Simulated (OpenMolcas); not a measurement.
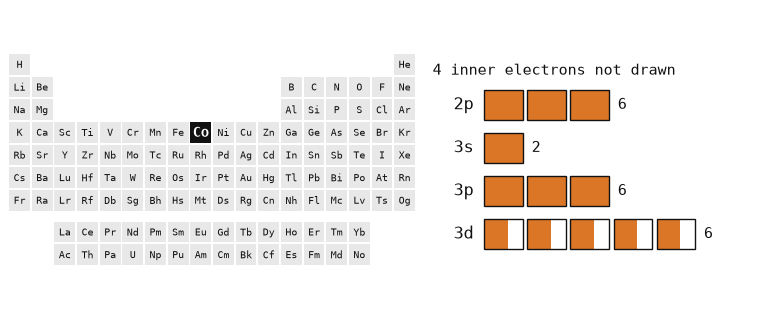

Fig. 1: Left, the place of cobalt in the periodic table; right, the outer shells of the leading configuration of the lowest level: a box for each of the 2l + 1 orbitals, shaded by the share of the shell that is filled, with the electron count at the right.

## Co³⁺: multiconfigurational calculation (part 1 of 2)

System: Co³⁺, among 6 point charges of −2.2 e at 1.97 Å, trigonal prism (D3h), axial distortion 0.86, whose field is part of the energies.
Method: state-averaged CASSCF, active space 6 electrons in the shell 3d, basis ANO-RCC-VTZP, DKH2 scalar Hamiltonian, spin-orbit coupling by RASSI with atomic mean-field integrals (OpenMolcas).

**Input**
```
&GATEWAY
Coord
1

Co 0.0 0.0 0.0
Basis=ANO-RCC-VTZP
Group=NoSym
NoMove
AngMom=0.0 0.0 0.0
AMFI
XField
6 Angstrom 0
1.323952 0.000000 1.458784 -2.200000
-0.661976 1.146576 1.458784 -2.200000
-0.661976 -1.146576 1.458784 -2.200000
1.323952 0.000000 -1.458784 -2.200000
-0.661976 1.146576 -1.458784 -2.200000
-0.661976 -1.146576 -1.458784 -2.200000
&SEWARD
&RASSCF
FileOrb=start.orb
Symmetry=1
Spin=5
nActEl=6 0 0
Inactive=9
Ras2=5
CIRoot=5 5 1
SDav=5
CIMx=300
Iter=120 100
PrWF=0.3
OrbListing=Nothing
MaxOrb=0
SupSym
1
15 10 11 12 13 14 27 28 29 30 31 32 33 34 35 36
>>> COPY $Project.JobIph JOB001
&RASSCF
FileOrb=start.orb
Symmetry=1
Spin=3
nActEl=6 0 0
Inactive=9
Ras2=5
CIRoot=45 45 1
SDav=45
CIMx=300
Iter=120 100
PrWF=0.3
OrbListing=Nothing
MaxOrb=0
SupSym
1
15 10 11 12 13 14 27 28 29 30 31 32 33 34 35 36
>>> COPY $Project.JobIph JOB002
&RASSCF
FileOrb=start.orb
Symmetry=1
Spin=1
nActEl=6 0 0
Inactive=9
Ras2=5
CIRoot=50 50 1
SDav=50
CIMx=300
Iter=120 100
PrWF=0.3
OrbListing=Nothing
MaxOrb=0
SupSym
1
15 10 11 12 13 14 27 28 29 30 31 32 33 34 35 36
>>> COPY $Project.JobIph JOB003
&RASSI
NrOfJobIphs=3 5 45 50
1 2 3 4 5
1 2 3 4 5 6 7 8 9 10 11 12 13 14 15 16 17 18 19 20 21 22 23 24 25 26 27
28 29 30 31 32 33 34 35 36 37 38 39 40 41 42 43 44 45
1 2 3 4 5 6 7 8 9 10 11 12 13 14 15 16 17 18 19 20 21 22 23 24 25 26 27
28 29 30 31 32 33 34 35 36 37 38 39 40 41 42 43 44 45 46 47 48 49 50
IphNames
JOB001
JOB002
JOB003
EJob
SpinOrbit
DIPRint=1.0
SOCoupling=1000.0
Subsets=2
Property=9
'ANGMOM' 1 'ANGMOM' 2 'ANGMOM' 3 'MLTPL  1' 1 'MLTPL  1' 2 'MLTPL  1' 3
'AMFI' 1 'AMFI' 2 'AMFI' 3
SOProperty=3
'ANGMOM' 1 'ANGMOM' 2 'ANGMOM' 3
```

The file start.orb holds starting orbitals from an earlier step. A driver script formed the levels outside the program, from RASSI's spin-orbit matrix and the active-space energies, averaged over the components of each term or state.

Run as:
```bash
OMP_NUM_THREADS=1 MOLCAS_MEM=1689 MOLCAS_PROJECT=a pymolcas a.inp > a.log  # once for each step of the input, in one work folder
```

**Output (extracts)**
```
--- SEWARD ---
Basis set label: CO.ANO-RCC...6S5P3D2F1G.

      Electronic valence basis set:
      ------------------
      Associated Effective Charge  27.000000 au
      Associated Actual Charge     27.000000 au
      Nuclear Model: Point charge

      Shell  nPrim  nBasis  Cartesian Spherical Contaminant
         s      21       6        X
         p      15       5        X
         d      10       3                 X
         f       6       2                 X
         g       4       1                 X
                  Relativistic Douglas-Kroll-Hess integrals:
                    - DKH order of Hamiltonian: 2
                    - DKH order of Properties : 0
                  Atomic mean-field integrals
--- RASSCF ---
Wave function specifications:
      -----------------------------

      Number of closed shell electrons          18
      Number of electrons in active shells       6
      Max number of holes in RAS1 space          0
      Max nr of electrons in RAS3 space          0
      Number of inactive orbitals                9
      Number of active orbitals                  5
      Number of secondary orbitals              45
      Spin quantum number                      2.0
      State symmetry                             1
Orbital specifications:
      -----------------------

      Symmetry species                           1
                                                 a
      Frozen orbitals                            0
      Inactive orbitals                          9
      Active orbitals                            5
      RAS1 orbitals                              0
      RAS2 orbitals                              5
      RAS3 orbitals                              0
      Secondary orbitals                        45
      Deleted orbitals                           0
      Number of basis functions                 59
      Number of CSFs                             5
      Number of root(s) required                 5
      Iter CI   SX   CI       RASSCF       Energy    max ROT     max BLB   max BLB  Level Ln srch  Step   QN
          iter iter root      energy       change     param      element    value   shift minimum  type update
 Nr of preliminary CI iterations:   1
      Total energies have been shifted. Add                -1000.00 au
        1   1   10    0  -400.15563671    0.00E+00  -1.75E-01*  13  30 1  5.07E-01*  0.00   0.00    SX    NO
        2   1   13    0  -400.42505647   -2.69E-01* -6.47E-02    8  22 1  3.63E-01*  0.36   0.00    SX    NO
        3   1   12    0  -400.47497490   -4.99E-02*  3.92E-02    9  23 1 -1.37E-01*  0.12   0.00    SX    NO
        4   1   12    0  -400.48397143   -9.00E-03*  2.46E-02    8  22 1  8.90E-02*  0.25   0.00    SX    NO
        5   1   12    0  -400.48778169   -3.81E-03* -8.56E-03    7  21 1 -5.11E-02*  0.17   0.64    QN   YES
        6   1    9    0  -400.48965375   -1.87E-03* -2.85E-04    9  23 1 -1.17E-03*  0.20   1.02    QN   YES
        7   1    7    0  -400.48965441   -6.54E-07* -6.87E-05    9  23 1 -6.03E-05   0.20   1.00    QN   YES
        8   1    5    0  -400.48965441   -6.45E-09  -8.10E-06   14  31 1 -1.32E-05   0.20   0.97    QN   YES
      Convergence after  8 iterations
        9   1    5    0  -400.48965441   -2.42E-10  -8.10E-06   14  31 1 -1.25E-06   0.20   0.97    QN   YES
      Natural orbitals and occupation numbers for root  1
      sym 1:   1.000000   1.000000   1.000000   1.000000   2.000000
      Natural orbitals and occupation numbers for root  2
      sym 1:   2.000000   1.000000   1.000000   1.000000   1.000000
      Natural orbitals and occupation numbers for root  3
      sym 1:   1.000000   2.000000   1.000000   1.000000   1.000000
::    RASSCF root number  1 Total energy:  -1400.52088767
::    RASSCF root number  2 Total energy:  -1400.52088767
::    RASSCF root number  3 Total energy:  -1400.46963412
::    RASSCF root number  4 Total energy:  -1400.46963412
::    RASSCF root number  5 Total energy:  -1400.46722849
--- RASSCF ---
Wave function specifications:
      -----------------------------

      Number of closed shell electrons          18
      Number of electrons in active shells       6
      Max number of holes in RAS1 space          0
      Max nr of electrons in RAS3 space          0
      Number of inactive orbitals                9
      Number of active orbitals                  5
      Number of secondary orbitals              45
      Spin quantum number                      1.0
      State symmetry                             1
Orbital specifications:
      -----------------------

      Symmetry species                           1
                                                 a
      Frozen orbitals                            0
      Inactive orbitals                          9
      Active orbitals                            5
      RAS1 orbitals                              0
      RAS2 orbitals                              5
      RAS3 orbitals                              0
      Secondary orbitals                        45
      Deleted orbitals                           0
      Number of basis functions                 59
      Number of CSFs                            45
      Number of root(s) required                45
      Iter CI   SX   CI       RASSCF       Energy    max ROT     max BLB   max BLB  Level Ln srch  Step   QN
          iter iter root      energy       change     param      element    value   shift minimum  type update
 Nr of preliminary CI iterations:   1
      Total energies have been shifted. Add                -1000.00 au
        1   1   10    0  -400.31063290    0.00E+00  -9.84E-03   12  29 1 -2.13E-02*  0.19   0.00    SX    NO
        2   1   12    0  -400.31127276   -6.40E-04*  3.94E-03    8  21 1 -1.96E-02*  0.17   0.00    SX    NO
        3   1   11    0  -400.31138813   -1.15E-04*  2.80E-03    8  21 1  8.58E-03*  0.18   0.00    SX    NO
        4   1   11    0  -400.31142924   -4.11E-05*  1.66E-03    7  22 1 -5.99E-03*  0.17   0.00    SX    NO
        5   1   10    0  -400.31144466   -1.54E-05*  6.45E-04    7  22 1  3.59E-03*  0.18   0.62    QN   YES
        6   1    6    0  -400.31145440   -9.75E-06* -5.31E-06   10  27 1 -1.42E-05   0.18   1.00    QN   YES
        7   1    4    0  -400.31145440   -3.94E-10  -4.56E-07    7  22 1 -3.43E-06   0.18   1.11    QN   YES
      Convergence after  7 iterations
        8   1    4    0  -400.31145440   -8.41E-12  -4.56E-07    8  21 1 -4.50E-07   0.18   1.11    QN   YES
      Natural orbitals and occupation numbers for root  1
      sym 1:   1.571834   0.907144   1.233344   0.582108   1.705569
      Natural orbitals and occupation numbers for root  2
      sym 1:   1.571834   0.907144   1.233344   0.582108   1.705569
      Natural orbitals and occupation numbers for root  3
      sym 1:   0.983176   1.016934   1.026003   1.016934   1.956952
::    RASSCF root number  1 Total energy:  -1400.39655300
::    RASSCF root number  2 Total energy:  -1400.39655300
::    RASSCF root number  3 Total energy:  -1400.39372866
::    RASSCF root number  4 Total energy:  -1400.39372866
::    RASSCF root number  5 Total energy:  -1400.39372375
::    RASSCF root number  6 Total energy:  -1400.39372375
::    RASSCF root number  7 Total energy:  -1400.39289773
::    RASSCF root number  8 Total energy:  -1400.38870571
::    RASSCF root number  9 Total energy:  -1400.38870571
::    RASSCF root number 10 Total energy:  -1400.37012258
::    RASSCF root number 11 Total energy:  -1400.37012258
::    RASSCF root number 12 Total energy:  -1400.36971864
::    RASSCF root number 13 Total energy:  -1400.36876254
::    RASSCF root number 14 Total energy:  -1400.36876254
::    RASSCF root number 15 Total energy:  -1400.36701559
::    RASSCF root number 16 Total energy:  -1400.36701559
::    RASSCF root number 17 Total energy:  -1400.35875697
::    RASSCF root number 18 Total energy:  -1400.35875697
::    RASSCF root number 19 Total energy:  -1400.35598359
::    RASSCF root number 20 Total energy:  -1400.35557318
::    RASSCF root number 21 Total energy:  -1400.35557318
::    RASSCF root number 22 Total energy:  -1400.34314793
::    RASSCF root number 23 Total energy:  -1400.34314793
::    RASSCF root number 24 Total energy:  -1400.34273636
::    RASSCF root number 25 Total energy:  -1400.33914593
::    RASSCF root number 26 Total energy:  -1400.33914593
::    RASSCF root number 27 Total energy:  -1400.33594733
::    RASSCF root number 28 Total energy:  -1400.33594733
::    RASSCF root number 29 Total energy:  -1400.32707930
::    RASSCF root number 30 Total energy:  -1400.32707930
--- RASSCF ---
Wave function specifications:
      -----------------------------

      Number of closed shell electrons          18
      Number of electrons in active shells       6
      Max number of holes in RAS1 space          0
      Max nr of electrons in RAS3 space          0
      Number of inactive orbitals                9
      Number of active orbitals                  5
      Number of secondary orbitals              45
      Spin quantum number                      0.0
      State symmetry                             1
Orbital specifications:
      -----------------------

      Symmetry species                           1
                                                 a
      Frozen orbitals                            0
      Inactive orbitals                          9
      Active orbitals                            5
      RAS1 orbitals                              0
      RAS2 orbitals                              5
      RAS3 orbitals                              0
      Secondary orbitals                        45
      Deleted orbitals                           0
      Number of basis functions                 59
      Number of CSFs                            50
      Number of root(s) required                50
      Iter CI   SX   CI       RASSCF       Energy    max ROT     max BLB   max BLB  Level Ln srch  Step   QN
          iter iter root      energy       change     param      element    value   shift minimum  type update
 Nr of preliminary CI iterations:   1
      Total energies have been shifted. Add                -1000.00 au
        1   1   10    0  -400.22276385    0.00E+00   4.95E-03   14  31 1 -1.00E-02*  0.17   0.00    SX    NO
        2   1   11    0  -400.22292008   -1.56E-04*  2.04E-03    7  22 1 -9.89E-03*  0.16   0.00    SX    NO
        3   1   11    0  -400.22294960   -2.95E-05*  1.45E-03    7  22 1  4.50E-03*  0.17   0.00    SX    NO
        4   1   10    0  -400.22296050   -1.09E-05*  8.83E-04    7  22 1 -3.17E-03*  0.16   0.00    SX    NO
        5   1   10    0  -400.22296478   -4.28E-06* -3.46E-04    7  22 1  1.94E-03*  0.17   0.61    QN   YES
        6   1    5    0  -400.22296764   -2.86E-06*  1.75E-06   14  31 1 -4.64E-06   0.17   1.00    QN   YES
        7   1    3    0  -400.22296764   -5.57E-11   1.89E-07    7  22 1 -1.42E-06   0.17   1.20    QN   YES
      Convergence after  7 iterations
        8   1    3    0  -400.22296764   -2.05E-12   1.89E-07    8  24 1 -9.23E-08   0.17   1.20    QN   YES
      Natural orbitals and occupation numbers for root  1
      sym 1:   1.546376   0.537143   1.689669   0.537143   1.689669
      Natural orbitals and occupation numbers for root  2
      sym 1:   1.071619   0.938693   1.617183   0.565002   1.807502
      Natural orbitals and occupation numbers for root  3
      sym 1:   1.071619   0.565002   1.617183   0.938693   1.807502
::    RASSCF root number  1 Total energy:  -1400.35067022
::    RASSCF root number  2 Total energy:  -1400.34681337
::    RASSCF root number  3 Total energy:  -1400.34681337
::    RASSCF root number  4 Total energy:  -1400.33833949
::    RASSCF root number  5 Total energy:  -1400.33833949
::    RASSCF root number  6 Total energy:  -1400.33352458
::    RASSCF root number  7 Total energy:  -1400.33352458
::    RASSCF root number  8 Total energy:  -1400.32698030
::    RASSCF root number  9 Total energy:  -1400.32698030
::    RASSCF root number 10 Total energy:  -1400.32110296
::    RASSCF root number 11 Total energy:  -1400.31217095
::    RASSCF root number 12 Total energy:  -1400.31217095
::    RASSCF root number 13 Total energy:  -1400.30875187
::    RASSCF root number 14 Total energy:  -1400.30875187
::    RASSCF root number 15 Total energy:  -1400.30747231
::    RASSCF root number 16 Total energy:  -1400.30747231
::    RASSCF root number 17 Total energy:  -1400.29717831
::    RASSCF root number 18 Total energy:  -1400.29717831
::    RASSCF root number 19 Total energy:  -1400.29683344
::    RASSCF root number 20 Total energy:  -1400.29683344
::    RASSCF root number 21 Total energy:  -1400.29322224
::    RASSCF root number 22 Total energy:  -1400.29322224
::    RASSCF root number 23 Total energy:  -1400.28230617
::    RASSCF root number 24 Total energy:  -1400.26819597
::    RASSCF root number 25 Total energy:  -1400.26819597
::    RASSCF root number 26 Total energy:  -1400.26805926
::    RASSCF root number 27 Total energy:  -1400.26805926
::    RASSCF root number 28 Total energy:  -1400.25636233
::    RASSCF root number 29 Total energy:  -1400.25385419
::    RASSCF root number 30 Total energy:  -1400.24033110
```

(Continued in part 2.) Outcome of the run: converged.

Timing: the OpenMolcas run behind this took 23 s of wall time on one thread (processor not recorded).
